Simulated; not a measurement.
# Which transitions make the dielectric constant of InP?

InP (space group F4̄3m, No. 216), with a = 5.878 Å. The run used PBEsol, from independent transitions between the bands, on a mesh of 10 × 10 × 10 k-points with the bands interpolated in between, with Gaussian lines of 0.17 eV full width.

All transitions between bands add to the electrons' share of the dielectric constant, ε∞, each weighted by the inverse of its energy.

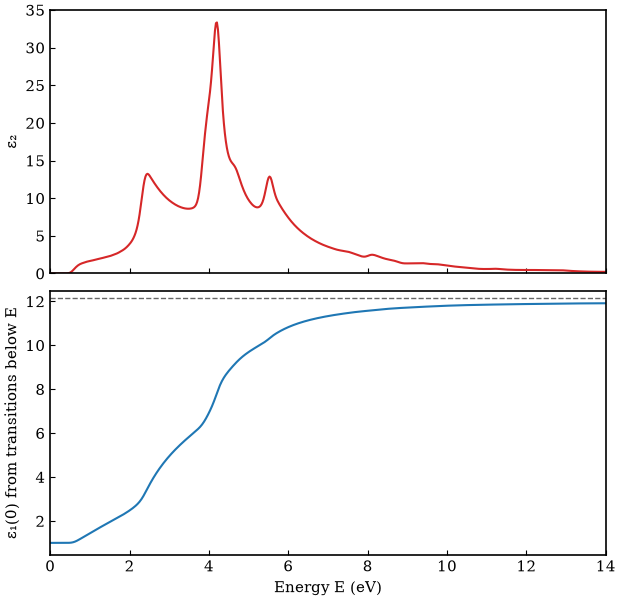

The lower curve adds up the transitions by ε₁(0) = 1 + (2/π) ∫ ε₂(E)/E dE, from zero to the energy on the axis. The dashed line marks where the run's own curve of ε₁ starts, 12.16. Half of what exceeds 1 is reached at 3.9 eV; transitions above 8 eV add 0.59. The integral ends at 11.91, so a small part comes from transitions beyond the plot. Weighted with E instead of 1/E, the same integral counts electrons: up to 14 eV it comes to 7.3 electrons for each InP.

Without local fields ε∞ as a rule comes out larger than with them. Excitons are missing, so measured absorption is stronger near its onset. Since PBEsol tends to underestimate gaps, a measured ε∞ is probably lower. Spin–orbit coupling, sizeable for In, isn't included.

Unless a measurement is named, the values are calculated.

Cost of the run (SCF, optical response and bands, PBEsol, InP, 2 atoms, k-mesh 7×7×7, cutoff 420 eV, dense mesh 10×10×10): 5.6 s of wall time on 4 threads of Arm Neoverse V2, shared host.
